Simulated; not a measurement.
# Vibrational modes of BiTeI

BiTeI, trigonal, space group P3m1 (No. 156). The arrows show how the atoms move in three of the vibrations at the zone centre; half a period later all arrows turn round. Modes computed with PBEsol, with spin–orbit coupling by linear response (a plane-wave cutoff of 420 eV and 9 × 9 × 4 k-points), at the computed lattice constants.

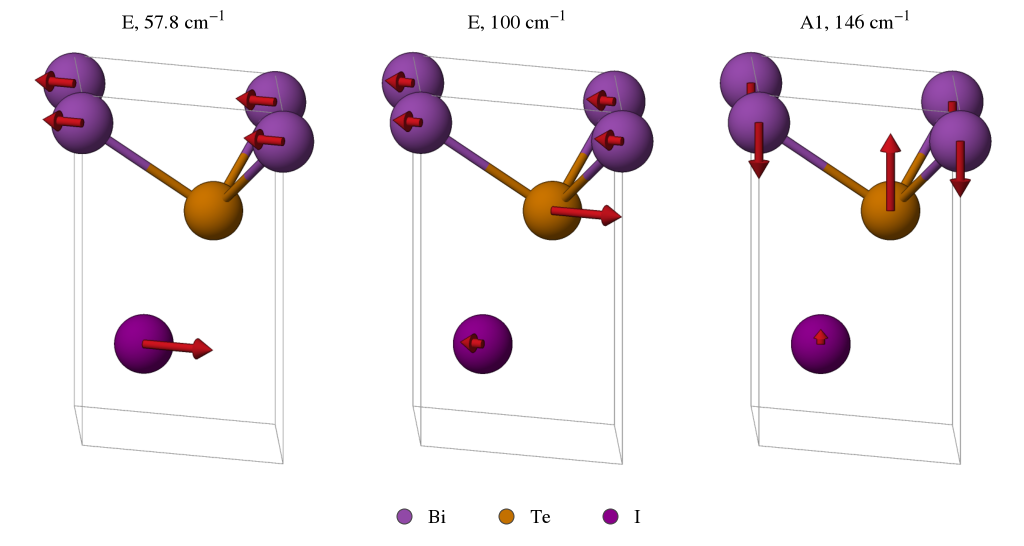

- The E mode at 57.8 cm⁻¹ is twofold, so the motion can also point elsewhere; in it I has 65 % of the kinetic energy.
- The E mode at 100 cm⁻¹ is twofold, so the motion can also point elsewhere; in it Te has 72 % of the kinetic energy.
- The A1 mode at 146 cm⁻¹: Te has 52 % of the kinetic energy.

Its layers are held together partly by dispersion forces, which PBEsol leaves out, so spacings and soft modes between them are uncertain.

Run time: 4.9 min on 8 threads of Arm Neoverse N1, shared host (DFPT phonons, PBEsol, spin-orbit, BiTeI, 3 atoms, k-mesh 9×9×4, cutoff 420 eV).
